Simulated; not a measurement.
## Geometry relaxation of CH6N2Si (part 1 of 2)

CH6N2Si, SMILES N#N.C[SiH3], computed with RKS PBE-D4/def2-SVP.

Figures and captions count atoms from 1; the log counts them from 0 in places.

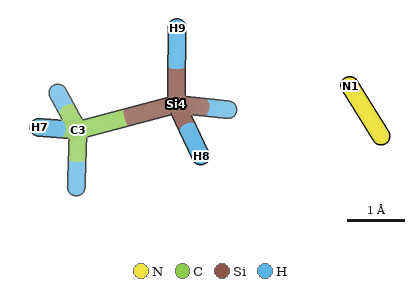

Fig. 1: The input geometry (stick view, seen at a tilt; atoms are numbered from 1 in the order of the input). Bond lengths as drawn: C–H 1.09 Å, C–Si 1.90 Å, H–Si 1.46 to 1.47 Å and N–N 1.10 Å.

### Input file
```yaml
crystal:
  periodic: [false, false, false]
  atoms:
    - {symbol: N, position_ang: [0.331600, 0.513800, -3.579000]}
    - {symbol: N, position_ang: [-0.489500, -0.113400, -3.951000]}
    - {symbol: C, position_ang: [0.093500, -0.358900, 1.873000]}
    - {symbol: Si, position_ang: [-0.048300, 0.239500, 0.080100]}
    - {symbol: H, position_ang: [-0.600800, -1.170400, 2.073300]}
    - {symbol: H, position_ang: [-0.122900, 0.440100, 2.576800]}
    - {symbol: H, position_ang: [1.094600, -0.723500, 2.087300]}
    - {symbol: H, position_ang: [0.261100, -0.871000, -0.824600]}
    - {symbol: H, position_ang: [0.892700, 1.335800, -0.155300]}
    - {symbol: H, position_ang: [-1.412000, 0.707900, -0.180500]}
basis:
  gaussian: {orbitals: def2-SVP}
hamiltonian: {xc: pbe, dispersion: d4}
relax: {f_tol: 0.03, max_steps: 250}
```

Machine: 4 threads of Arm Neoverse V2, 23 GiB of memory available, shared host.

Command:
```bash
dft run in.yaml --threads 4 --pin off --events-out ev --progress --plain --max-ram 9574MiB
```

### Log
```
Functional definition: PBE
  name "PBE"
  cite "Perdew, Burke & Ernzerhof, Phys. Rev. Lett. 77, 3865 (1996) doi:10.1103/PhysRevLett.77.3865"
  parent pbe
  parameter kappa = 0.804
  parameter beta = 0.06672455060314922
  exchange = pbe_x(kappa = kappa, mu = beta*pi^2/3)
  correlation = pbe_c(beta = beta)
1046 factors; their error is unknown
mean field evaluation 1: about -11970.3748 eV, gradient 5.4e1 eV
mean field evaluation 2: about -11962.3829 eV, gradient 7.2e1 eV
mean field evaluation 4: about -11977.8729 eV, gradient 2.8e0 eV
mean field evaluation 8: about -11977.8899 eV, gradient 2.8e-1 eV
mean field evaluation 16: about -11977.8209 eV, gradient 1.3e-4 eV
mean field -11977.82085211 eV, -440.1767974564 hartree, gradient 3.7e-5 eV, S^2 0.000000; 0 other end points of the search recorded, 0 dependent functions left out
the calculation of the forces begins
reference -11977.82088507 eV, -440.1767986676 hartree; 20, 20 occupied and 70, 70 virtual orbitals, 1046 factors
relax step   1: F+E_penalty+E_count = -11977.95041825 eV  Δ(F+E_penalty+E_count) = +0.000e0 eV  max|allowed force component| = 1.578e0 eV/Å  Δτ_max = 0.0000 Å  (26 SCF iters, accepted)
these checks for a lower state are left out or cut short: starts, cluster_reference, orbital_swaps, neighbouring_geometries, increment
1046 factors; their error is unknown
mean field -11977.89802616 eV, -440.1796335506 hartree, gradient 1.9e-5 eV, S^2 0.000000; 0 other end points of the search recorded, 0 dependent functions left out
[... from here on the field's lines of each further geometry are left out, up to the last ...]
relax step   2: F+E_penalty+E_count = -11978.02664776 eV  Δ(F+E_penalty+E_count) = -7.623e-2 eV  max|allowed force component| = 9.873e-1 eV/Å  Δτ_max = 0.0803 Å  (27 SCF iters, accepted)
relax step   3: F+E_penalty+E_count = -11978.03665939 eV  Δ(F+E_penalty+E_count) = -1.001e-2 eV  max|allowed force component| = 7.567e-1 eV/Å  Δτ_max = 0.0797 Å  (27 SCF iters, accepted)
relax step   4: F+E_penalty+E_count = -11978.03744907 eV  Δ(F+E_penalty+E_count) = -7.897e-4 eV  max|allowed force component| = 7.106e-1 eV/Å  Δτ_max = 0.0086 Å  (30 SCF iters, accepted)
relax step   5: F+E_penalty+E_count = -11978.04236896 eV  Δ(F+E_penalty+E_count) = -4.920e-3 eV  max|allowed force component| = 2.187e-1 eV/Å  Δτ_max = 0.1562 Å  (27 SCF iters, accepted)
relax step   6: F+E_penalty+E_count = -11978.04522790 eV  Δ(F+E_penalty+E_count) = -2.859e-3 eV  max|allowed force component| = 5.544e-2 eV/Å  Δτ_max = 0.0667 Å  (28 SCF iters, accepted)
relax step   7: F+E_penalty+E_count = -11978.04696268 eV  Δ(F+E_penalty+E_count) = -1.735e-3 eV  max|allowed force component| = 1.457e-1 eV/Å  Δτ_max = 0.0630 Å  (27 SCF iters, accepted)
relax step   8: F+E_penalty+E_count = -11978.03725659 eV  Δ(F+E_penalty+E_count) = +9.706e-3 eV  max|allowed force component| = 1.226e0 eV/Å  Δτ_max = 0.1118 Å  (33 SCF iters, rejected (line search))
relax step   9: F+E_penalty+E_count = -11978.04855526 eV  Δ(F+E_penalty+E_count) = -1.593e-3 eV  max|allowed force component| = 1.536e-2 eV/Å  Δτ_max = 0.0559 Å  (27 SCF iters, accepted)
relax step  10: F+E_penalty+E_count = -11978.04493146 eV  Δ(F+E_penalty+E_count) = +3.624e-3 eV  max|allowed force component| = 8.410e-1 eV/Å  Δτ_max = 0.0975 Å  (25 SCF iters, rejected (line search))
relax step  11: F+E_penalty+E_count = -11978.04911100 eV  Δ(F+E_penalty+E_count) = -5.557e-4 eV  max|allowed force component| = 2.076e-1 eV/Å  Δτ_max = 0.0486 Å  (26 SCF iters, accepted)
relax step  12: F+E_penalty+E_count = -11978.04948633 eV  Δ(F+E_penalty+E_count) = -3.753e-4 eV  max|allowed force component| = 3.138e-1 eV/Å  Δτ_max = 0.0495 Å  (25 SCF iters, accepted)
relax step  13: F+E_penalty+E_count = -11978.05048003 eV  Δ(F+E_penalty+E_count) = -9.937e-4 eV  max|allowed force component| = 7.585e-3 eV/Å  Δτ_max = 0.0214 Å  (28 SCF iters, accepted)
relax step  14: F+E_penalty+E_count = -11978.05065415 eV  Δ(F+E_penalty+E_count) = -1.741e-4 eV  max|allowed force component| = 3.960e-2 eV/Å  Δτ_max = 0.0286 Å  (28 SCF iters, accepted)
relax step  15: F+E_penalty+E_count = -11978.05055788 eV  Δ(F+E_penalty+E_count) = +9.627e-5 eV  max|allowed force component| = 2.135e-1 eV/Å  Δτ_max = 0.0425 Å  (26 SCF iters, rejected (line search))
relax step  16: F+E_penalty+E_count = -11978.05076476 eV  Δ(F+E_penalty+E_count) = -1.106e-4 eV  max|allowed force component| = 1.337e-2 eV/Å  Δτ_max = 0.0213 Å  (27 SCF iters, accepted)
relax step  17: F+E_penalty+E_count = -11978.05040334 eV  Δ(F+E_penalty+E_count) = +3.614e-4 eV  max|allowed force component| = 2.923e-1 eV/Å  Δτ_max = 0.0537 Å  (27 SCF iters, rejected (line search))
relax step  18: F+E_penalty+E_count = -11978.05080806 eV  Δ(F+E_penalty+E_count) = -4.330e-5 eV  max|allowed force component| = 7.200e-2 eV/Å  Δτ_max = 0.0262 Å  (28 SCF iters, accepted)
relax step  19: F+E_penalty+E_count = -11978.05085238 eV  Δ(F+E_penalty+E_count) = -4.433e-5 eV  max|allowed force component| = 4.777e-2 eV/Å  Δτ_max = 0.0128 Å  (27 SCF iters, accepted)
the calculation of the forces begins
reference -11977.92050924 eV, -440.1804597883 hartree; 20, 20 occupied and 70, 70 virtual orbitals, 1046 factors
relax step  20: F+E_penalty+E_count = -11978.05089380 eV  Δ(F+E_penalty+E_count) = -4.141e-5 eV  max|allowed force component| = 1.571e-2 eV/Å  Δτ_max = 0.0159 Å  (29 SCF iters, accepted)
1046 factors; their error is unknown
mean field evaluation 160: about -11977.9905 eV, gradient 2.1e-1 eV
```

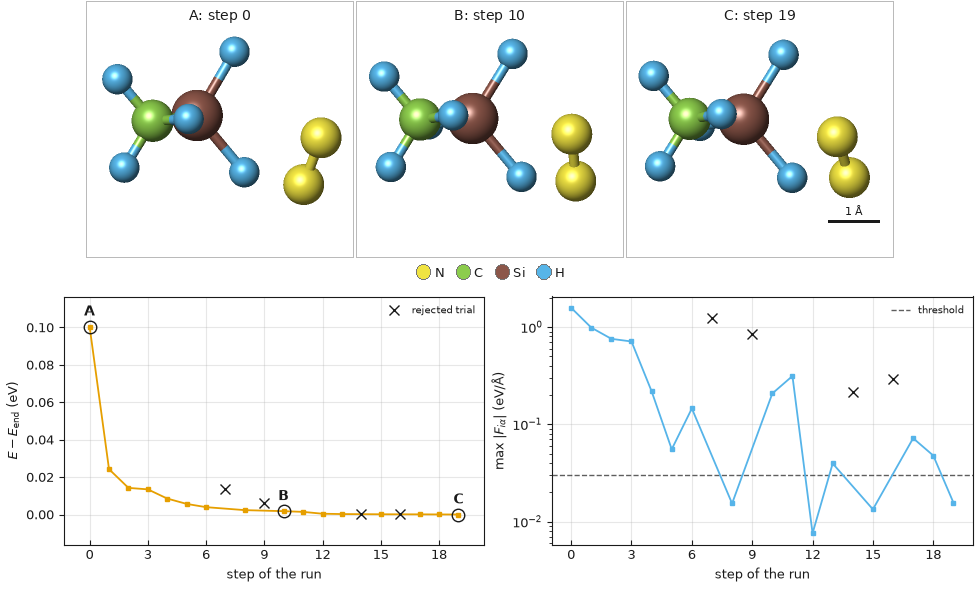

Fig. 2: Frames of the relaxation (ball-and-stick view, seen at a tilt) above the curves, on which the letters mark them (the first geometry is step 0 here and step 1 in the log).

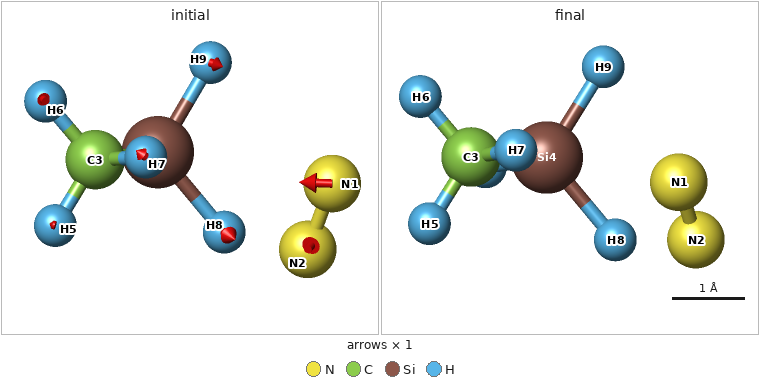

Fig. 3: Before (left) and after (right) the relaxation, at one scale (ball-and-stick view, seen at a tilt). The red arrows give the displacements, at true length. The energy falls by 0.100 eV in 19 geometry steps. The largest force component goes from 1.6 to 0.016 eV/Å. The line search rejected the trial steps at points 7, 9, 14, 16 (counted from 0) and went back. The largest move after the best rigid fit is that of N1, 0.47 Å. Largest moves by element: N 0.47 Å, H 0.32 Å, Si 0.18 Å, C 0.07 Å. Among the contacts that change: Si4–H9 1.464 → 1.505 Å, Si4–H10 1.465 → 1.506 Å, C3–H5 1.087 → 1.109 Å, N1–N2 1.098 → 1.112 Å. (Atoms are counted from 1 in the order of the input.)

```
mean field -11977.92047630 eV, -440.1804585780 hartree, gradient 2.3e-5 eV, S^2 0.000000; 1 other end points of the search recorded, 0 dependent functions left out
the calculation of the forces begins
reference -11977.92050924 eV, -440.1804597883 hartree; 20, 20 occupied and 70, 70 virtual orbitals, 1046 factors
Total energy: -11978.05092673 eV, -440.1852525429 hartree
Atom 0 at    -0.059679     0.612308    -3.327385 Å, force    -0.008052    -0.009267    -0.015113 eV/Å
Atom 1 at    -0.509909     0.107048    -4.209463 Å, force     0.008212     0.009867     0.015707 eV/Å
Atom 2 at     0.058528    -0.315487     1.912230 Å, force    -0.000154    -0.000330     0.000739 eV/Å
Atom 3 at     0.083472     0.114372     0.070628 Å, force    -0.000535     0.001135    -0.002921 eV/Å
Atom 4 at    -0.664548    -1.130303     2.118202 Å, force     0.000612     0.000719     0.000477 eV/Å
Atom 5 at    -0.233946     0.564902     2.519328 Å, force     0.000079    -0.000412     0.000032 eV/Å
Atom 6 at     1.059175    -0.650115     2.252759 Å, force    -0.000792     0.000260     0.000508 eV/Å
Atom 7 at     0.479841    -1.087918    -0.745712 Å, force    -0.000061     0.000248     0.000366 eV/Å
Atom 8 at     1.066470     1.220391    -0.204568 Å, force    -0.000392    -0.001043    -0.000643 eV/Å
Atom 9 at    -1.279404     0.564702    -0.385919 Å, force     0.001085    -0.001178     0.000848 eV/Å
Dipole moment:     0.001442    -0.026414     0.134973 e Å
```

### Trajectory as extended XYZ (Å, eV, eV/Å), 20 frames, from step=1 to step=20
```
10
Properties=species:S:1:pos:R:3:forces:R:3 step=1 energy=-11977.95042
N     0.3316    0.5138   -3.5790    1.5707   1.2139   0.7181
N    -0.4895   -0.1134   -3.9510   -1.5783  -1.2034  -0.7227
C     0.0935   -0.3589    1.8730   -0.0535   0.2327  -0.6468
Si   -0.0483    0.2395    0.0801    0.0781  -0.3545   0.9224
H    -0.6008   -1.1704    2.0733   -0.5065  -0.5644   0.0837
H    -0.1229    0.4401    2.5768   -0.1613   0.5964   0.4505
H     1.0946   -0.7235    2.0873    0.7130  -0.2382   0.0941
H     0.2611   -0.8710   -0.8246    0.1469  -0.5209  -0.5059
H     0.8927    1.3358   -0.1553    0.4777   0.5806  -0.1893
H    -1.4120    0.7079   -0.1805   -0.6868   0.2577  -0.2040
10
Properties=species:S:1:pos:R:3:forces:R:3 step=2 energy=-11978.02665
N     0.2831    0.5539   -3.5522   -0.9873  -0.8690  -0.6116
N    -0.4736   -0.1235   -4.0290    0.9797   0.8783   0.6125
C     0.0930   -0.3589    1.8949   -0.0214   0.0765  -0.2168
Si   -0.0371    0.2221    0.0965    0.0183  -0.0863   0.2671
H    -0.6201   -1.1759    2.0947   -0.1251  -0.1435   0.0285
H    -0.1272    0.4653    2.5938   -0.0390   0.1470   0.1084
H     1.1081   -0.7302    2.1132    0.1800  -0.0627   0.0331
H     0.2741   -0.8995   -0.8389    0.0470  -0.1677  -0.1250
H     0.9180    1.3380   -0.1711    0.1444   0.1594  -0.0430
H    -1.4181    0.7085   -0.2017   -0.1967   0.0681  -0.0533
10
Properties=species:S:1:pos:R:3:forces:R:3 step=3 energy=-11978.03666
N     0.2216    0.5835   -3.5111   -0.7204  -0.7483  -0.5826
N    -0.4456   -0.1257   -4.0647    0.7118   0.7567   0.5842
C     0.0910   -0.3554    1.8974   -0.0085   0.0154  -0.0243
Si   -0.0268    0.2113    0.0956    0.0045  -0.0006   0.0097
H    -0.6316   -1.1717    2.1006    0.0095   0.0054   0.0023
H    -0.1311    0.4820    2.5896    0.0029  -0.0107  -0.0035
H     1.1091   -0.7309    2.1255   -0.0090   0.0034   0.0026
H     0.2881   -0.9290   -0.8379   -0.0026   0.0122   0.0193
H     0.9427    1.3320   -0.1783   -0.0150  -0.0249   0.0004
H    -1.4175    0.7040   -0.2167    0.0269  -0.0086  -0.0082
10
Properties=species:S:1:pos:R:3:forces:R:3 step=4 energy=-11978.03745
N     0.2178    0.5857   -3.5037   -0.6717  -0.7021  -0.5483
N    -0.4452   -0.1249   -4.0594    0.6629   0.7106   0.5487
C     0.0906   -0.3549    1.8961   -0.0085   0.0147  -0.0230
Si   -0.0255    0.2100    0.0936    0.0038   0.0001   0.0115
H    -0.6319   -1.1711    2.0995    0.0096   0.0056   0.0020
H    -0.1326    0.4831    2.5872    0.0029  -0.0105  -0.0038
H     1.1086   -0.7297    2.1258   -0.0091   0.0034   0.0023
H     0.2899   -0.9314   -0.8383   -0.0020   0.0121   0.0192
H     0.9443    1.3305   -0.1803   -0.0144  -0.0252  -0.0001
H    -1.4158    0.7026   -0.2202    0.0264  -0.0087  -0.0086
10
Properties=species:S:1:pos:R:3:forces:R:3 step=5 energy=-11978.04237
N     0.1878    0.6180   -3.3883    0.2042   0.2187   0.1598
N    -0.5047   -0.0571   -3.9319   -0.2159  -0.2073  -0.1856
C     0.0780   -0.3392    1.8746    0.0112   0.0155   0.0432
Si    0.0082    0.1720    0.0532   -0.0132   0.0018   0.0158
H    -0.6360   -1.1639    2.0805    0.0302   0.0336  -0.0077
H    -0.1826    0.5146    2.5362    0.0208  -0.0600  -0.0479
H     1.0963   -0.6889    2.1489   -0.0717   0.0257  -0.0226
H     0.3501   -0.9983   -0.8359   -0.0023   0.0453   0.0421
H     0.9796    1.2914   -0.2252   -0.0219  -0.0475   0.0003
H    -1.3767    0.6512   -0.3120    0.0586  -0.0258   0.0026
```

Run time: the run behind this (10 atoms in its input) took 15 s on 4 threads of Arm Neoverse V2. The machine was shared with other jobs. The program was a development build.
